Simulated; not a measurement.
Field-gradient calculation, with input and output: AlGa₃N₄

System: AlGa₃N₄ (8 atoms in the cell).
Method: DFT LDA, scalar-relativistic, plane waves, PAW, no spin polarisation.

The structure derives from a Materials Project entry. It belongs to a series of runs on one base structure; here: field gradients and polarisation. Figures and captions count atoms from 1; the log counts them from 0 in places.

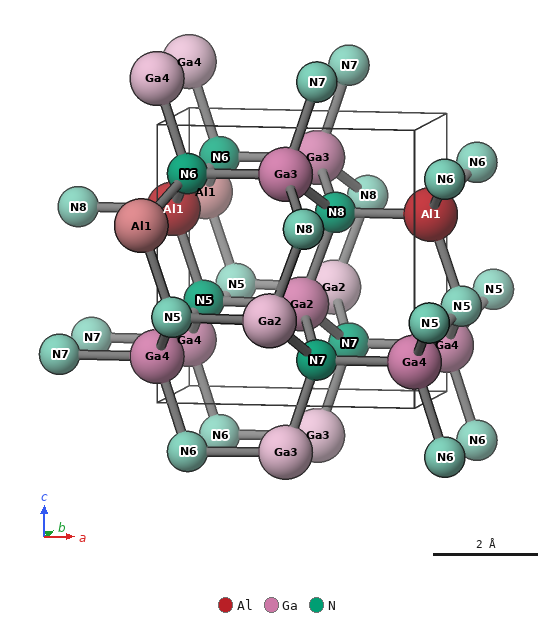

Figure 1. The input geometry (ball-and-stick view of the cell of the calculation, seen slightly off an axis; neighbours outside the cell are drawn fainter; atoms are numbered from 1 in the order of the input). An atom can appear more than once, as a periodic image. Near neighbours in the periodic cell (some may lie outside the picture): Al has 4 N at 1.88 to 1.89 Å; Ga has 4 N at 1.92 to 1.94 Å; N has 1 Al at 1.88 Å and 3 Ga at 1.93 Å; N has 2 Al at 1.89 Å and 2 Ga at 1.94 Å; N has 4 Ga at 1.92 to 1.93 Å.

Input:
```yaml
crystal:
  lattice:
    - [5.097483847, 0.0, 0.0001287664]
    - [0.0, 3.1359407985, 0.0]
    - [-0.0035455337, 0.0, 5.4274776796]
  atoms:
    - { symbol: Al, position: [0.0006118723, 0.5, 0.6673714143] }
    - { symbol: Ga, position: [0.4990236128, 0.5, 0.3348525174] }
    - { symbol: Ga, position: [0.4989968847, 0.0, 0.831604238] }
    - { symbol: Ga, position: [0.9996697826, 0.0, 0.1661969677] }
    - { symbol: "N", position: [0.1198316507, 0.5, 0.3397769326] }
    - { symbol: "N", position: [0.1179218688, 0.0, 0.8267016757] }
    - { symbol: "N", position: [0.6205701432, 0.0, 0.1662389122] }
    - { symbol: "N", position: [0.6309741949, 0.5, 0.6672583421] }
basis:
  ecutwfc: 420
kpoints:
  mp_grid: { grid: [6, 8, 6] }
hamiltonian:
  xc: lda
scf:
  occupations: { method: fixed }
output:
  forces: true
  stress: true
  eigenvalues: true
  efg: {}
  polarization: {}
checkpoint:
  read: start.run
  write: ck
  compress: false
  write_wavefunctions: false
  write_every: 100000
```

Launch command:
```bash
dft run input.yaml --threads 4 --pin off --max-ram 12288MiB --backend cpu --events-out ev --progress --plain --runs-dir out
```

What the program printed:
```
Engine: dft, x86_64-unknown-linux-gnu
Pseudopotentials: kind: paw
Pseudopotential: Al, paw, valence charge 3, recommended cutoff 420 eV (normal), Al.paw
Pseudopotential: Ga, paw, valence charge 13, recommended cutoff 420 eV (normal), Ga.paw
Pseudopotential: N, paw, valence charge 5, recommended cutoff 420 eV (normal), N.paw
Functional definition: SPW92
  exchange = slater_x
  correlation = pw_c
Crystal: 8 atoms, lattice volume = 86.760 Å³
Basis set: ecut = 420 eV, 1701 PW (Γ)
Bands: 39, of which v1, the nominal top of the filled ones, is band 31 counted from 1 (30 counted from 0)
Symmetry: 2 space group operations
Space group: Pm (ITA 6), of the structure as read, at distance tolerance 4.4e-5 Å
k-points: 100 of 288 (time reversal used)
Non-local potential: Al, projectors of the file, l = 0: 2, l = 1: 2, l = 2: 1
Non-local potential: Ga, projectors of the file, l = 0: 2, l = 1: 2, l = 2: 3, l = 3: 1
Non-local potential: N, projectors of the file, l = 0: 2, l = 1: 2, l = 2: 1
PAW form: soft (Blöchl's): semilocal exchange-correlation on the pseudo side does not see the compensation charge
PAW frozen core: Al, regenerated for the run's functional, and the local potential with it (the file was generated under x = pbe(κ = 0.804, μ = 0.2195149727645171), c = pbe(β = 0.06672455060314922))
PAW frozen core: Ga, regenerated for the run's functional, and the local potential with it (the file was generated under x = pbe(κ = 0.804, μ = 0.2195149727645171), c = pbe(β = 0.06672455060314922))
PAW frozen core: N, regenerated for the run's functional, and the local potential with it (the file was generated under x = pbe(κ = 0.804, μ = 0.2195149727645171), c = pbe(β = 0.06672455060314922))
PAW one-centre angular grid: Al, 110 points (default); XC on 64 Gauss nodes
PAW one-centre angular grid: Ga, 590 points (default); XC on 64 Gauss nodes
PAW one-centre angular grid: N, 110 points (default); XC on 64 Gauss nodes
Initial density: read from a saved state, or passed on in memory by an earlier SCF of this step, an earlier step, the calling program or the single point that the run made first
Stability of the state it starts from, as read at its close in the unpolarized treatment: not read negative (Ritz values of 1 − χ₀K, real part plus size of imaginary part, from 1.1 to 2.5, by its mixing steps under the symmetry group of the SCF that read it)
Initial wavefunctions: pseudopotential atomic-orbital guess
Functional: x = slater, c = lda
iter 1 solved again at ethr=3.00e-8 eV; its pass at ethr=3.10e-3 eV (dr2=1.86e-5 eV) is discarded
SCF iter   1: F=—  HF=-13136.111119 eV  |F-HF|=—  |Δ(HF+E_count)|=         —  Δρ=2.36e-7  dr2=3.62e-11  ethr=3.00e-8  ⟨swp⟩=3.3  Hψ=23843  notcnv=0  defer=592
eigensolver tolerance schedule: the retry pair's looser diagonalisation over-reported the residual by 513606.76 of it (diagonalisation noise at an unbounded share of the residual, at the tolerance the schedule requests for it); recorded, not acted on — ethr = c·dr2/N_el stays at c = 1.0e-1
preconditioner: auto → Resta (q_TF=auto, 2.580 Å⁻¹)  ε∞=4.7  [insulator: Δε(μ)=2.621 eV  Ē_g=16.338 eV  n_scr=22 (ndim 8)  ℏωp=31.4 eV  f_vac=0.000  ε∞_Penn≈4.7]
SCF iter   2: F=-13136.111119 eV  HF=-13136.111119 eV  |F-HF|=1.82e-11  |Δ(HF+E_count)|=   3.27e-9  Δρ=1.84e-7  dr2=2.32e-11  ethr=1.00e-12  ⟨swp⟩=10.5  Hψ=18015  notcnv=0
SCF 1 converged in 2 iterations: F = -13136.111119 eV  dr2 = 2.32e-11
  greatest PAW one-centre occupation: 0.996 electrons in one spin orbital (limit 2), on the Ga atom at site 3 (counted from 0), in its partial waves of l = 2
NSCF: frozen V_eff on 102 k-points
SCF converged after 2 iterations
Free energy (F): -13136.111119 eV
Harris-Foulkes:  -13136.111119 eV  (|F-HF|=1.82e-11)
Internal energy: -13136.111119 eV  (E = F + TS)
E sigma→0 (E₀):  -13136.111119 eV
Fermi energy:    9.192751 eV
--- Per-component energies (eV) ---
  E_band       = -12.746124
  E_kinetic    = 903.790916
  E_local      = -6561.129750  (includes V_loc(G=0)·N_el)
  E_nonlocal   = 1490.965587
  E_hartree    = 3006.680031
  E_xc         = -485.506042
  E_vxc        = -512.004490  (∫ρ·V_xc dr)
  E_paw        = -6667.509534  (= ΣΔE_a)
  E_vpaw       = -1347.728511  (= ΣTr[D̂ρ^β])
  E_aug_tail   = 0.000138  (compensation charges beyond the density's cutoff)
  E_ewald      = -4828.963797
  E_core_change = 5.561332  (= ΣΔE_core)
  E_smearing   = -0.000000  (= −TS)
  E_closure    = 0.000000  (closes the sum)
  Σ components = -13136.111119   (vs F -13136.111119, Δ=0.00e0)
--- Forces (eV/Å), atoms counted from 1 ---
  atom   1  Al    -0.00037452     0.00000000     0.00001427
  atom   2  Ga    -0.00039749     0.00000000     0.00029012
  atom   3  Ga    -0.00005855     0.00000000    -0.00010367
  atom   4  Ga    -0.00053628     0.00000000     0.00005397
  atom   5  N      0.00033427    -0.00000000    -0.00010474
  atom   6  N      0.00027413    -0.00000000     0.00004060
  atom   7  N      0.00044312     0.00000000    -0.00022338
  atom   8  N      0.00033621     0.00000000     0.00002859
  max |Σ_I F_I| component: 2.09e-5 eV/Å
--- Stress (GPa, compression-positive) ---
       -0.006085       0.000000      -0.000092
        0.000000      -0.002096       0.000000
       -0.000092       0.000000      -0.006645
  P = ⅓ Tr σ = -0.0049 GPa (-0.049 kbar)
--- PAW observables at the nuclei: V_zz in 10²¹ V/m², potentials from the cell's mean, atoms counted from 1 ---
  atom   1  Al V_zz =    +0.259473   η = 0.4647   by run symmetry: allowed
            electrostatic potential = -1233.808202 V   contact ρ = none
  atom   2  Ga V_zz =    +0.593797   η = 0.6730   by run symmetry: allowed
            electrostatic potential = -4134.524490 V   contact ρ = none
  atom   3  Ga V_zz =    +0.702422   η = 0.4987   by run symmetry: allowed
            electrostatic potential = -4134.491851 V   contact ρ = none
  atom   4  Ga V_zz =    +0.656073   η = 0.5068   by run symmetry: allowed
            electrostatic potential = -4134.442687 V   contact ρ = none
  atom   5  N  V_zz =    -1.803349   η = 0.0829   by run symmetry: allowed
            electrostatic potential = -517.990426 V   contact ρ = none
  atom   6  N  V_zz =    -1.847523   η = 0.9802   by run symmetry: allowed
            electrostatic potential = -518.120807 V   contact ρ = none
  atom   7  N  V_zz =    +0.150528   η = 0.1996   by run symmetry: allowed
            electrostatic potential = -517.822983 V   contact ρ = none
  atom   8  N  V_zz =    -1.535277   η = 0.0326   by run symmetry: allowed
            electrostatic potential = -518.023636 V   contact ρ = none
--- Band table (eV; the first three rows and the last of 100) ---
  k-point 0: bands = ["-6.7296", "-5.7904", "-5.5785", "-5.3183", "-4.2478", "-4.2453", "-4.2330", "-4.1801", "-4.1372", "-4.0819", "-4.0771", "-4.0327", "-3.9731", "-3.9236", "-3.9170", "-3.8634", "-2.9252", "-2.7682", "-2.1926", "2.0825", "2.7818", "4.0831", "5.0215", "6.4876", "6.9413", "8.0392", "8.1275", "8.3064", "9.1010", "9.1637", "9.1928", "11.8135", "13.9714", "14.4328", "14.9933", "15.7289", "18.3459", "18.8820", "19.3160"]
  k-point 1: bands = ["-6.6535", "-5.8104", "-5.5850", "-5.3280", "-4.2456", "-4.2386", "-4.2172", "-4.1756", "-4.1328", "-4.0833", "-4.0819", "-4.0334", "-3.9769", "-3.9352", "-3.9229", "-3.8678", "-3.2289", "-2.7087", "-2.1048", "2.1920", "3.0106", "4.2690", "4.8092", "6.5771", "7.2969", "7.6445", "7.9503", "8.3151", "8.6079", "9.0545", "9.1361", "12.3058", "14.3105", "14.5520", "15.1418", "15.7829", "18.1708", "18.6425", "19.0457"]
  k-point 2: bands = ["-6.4471", "-5.9145", "-5.5904", "-5.3473", "-4.2401", "-4.2221", "-4.1689", "-4.1574", "-4.1273", "-4.0907", "-4.0842", "-4.0343", "-3.9874", "-3.9597", "-3.9376", "-3.8736", "-3.6707", "-2.5858", "-2.1273", "2.5015", "3.4298", "4.2174", "5.3123", "6.5275", "6.8282", "7.5551", "7.6398", "7.9391", "8.4361", "8.8624", "8.9795", "13.2004", "14.4685", "15.0985", "15.4965", "16.1369", "17.5249", "18.1540", "18.4759"]
  k-point 99: bands = ["-5.7443", "-5.5658", "-5.4791", "-5.0845", "-4.2297", "-4.1980", "-4.1155", "-4.1097", "-4.0708", "-4.0620", "-4.0166", "-3.9750", "-3.9591", "-3.8857", "-3.8757", "-3.0175", "-2.5544", "-2.4586", "-2.3619", "2.3062", "2.4392", "2.4946", "3.2553", "7.0675", "7.1692", "7.2726", "7.2956", "7.3770", "7.3997", "7.4833", "7.5043", "13.5919", "13.6812", "13.7636", "14.1511", "16.4793", "17.1367", "17.3190", "18.2502"]
--- Formal polarisation (Berry phase): one branch of a lattice of values; only differences between neighbouring runs are physical ---
  axis  mesh            electronic          ionic      p = total  spread (rad)  least overlap  resolved gap  δp at fixed H ≤   (phases in cycles; p mod 1; gap in eV; gap and δp judge the states as solved, not the mesh's step, its correction or the SCF's stop)
  b1    6×8×6           0.12439745    33.41829855    33.54269599      0.099910         0.9213        2.6207           4.0e-6
  b2    6×8×6          -1.00000000    13.00000000    12.00000000      0.000000         0.9062        2.6207           6.2e-6
  b3    6×8×6           0.67475471    29.32649196    30.00124667      0.049567         0.9315        2.6207           3.6e-6
  quantum along a1:   0.05875355 e/Å² =    94.133560 µC/cm²
  quantum along a2:   0.03614482 e/Å² =    57.910389 µC/cm²
  quantum along a3:   0.06255707 e/Å² =   100.227470 µC/cm²
  P = (  1.96952635,   0.43373786,   1.87683935) e/Å² = ( 3155.529091,   694.924668,  3007.028155) µC/cm²  (mod the quanta)
```

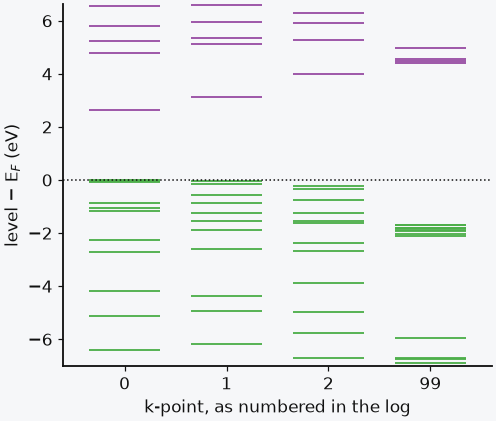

Figure 2. Kohn–Sham levels near the Fermi level (dotted) at the few k-points that the log prints; levels within 0.02 eV of each other stand side by side. Among these points the highest filled and lowest empty levels are 2.62 eV apart, which is the gap on the mesh.

Results in brief:

| quantity | value |
| --- | --- |
| outcome | converged |
| space group (tolerance 0.01 Å) | Pm (6) |
| electrons treated | 62 |
| free energy | −13136.1111 eV |
| Fermi energy | 9.193 eV |
| gap on the k-point mesh | 2.62 eV |
| pressure | 0.00 GPa |
| field gradient V_zz (10²¹ V/m²) | Al 0.26, Ga 0.59, Ga 0.70, Ga 0.66, N −1.80, N −1.85, N 0.15, N −1.54 |
| largest force (length of the vector) | 0.001 eV/Å |
| hardware | 4 threads of Oxide Virtual Turin-like (Zen 5), 32 GiB of memory available, shared host |
| wall time | 15 s (CPU time 53 s) |
| peak memory | 0.69 GiB |
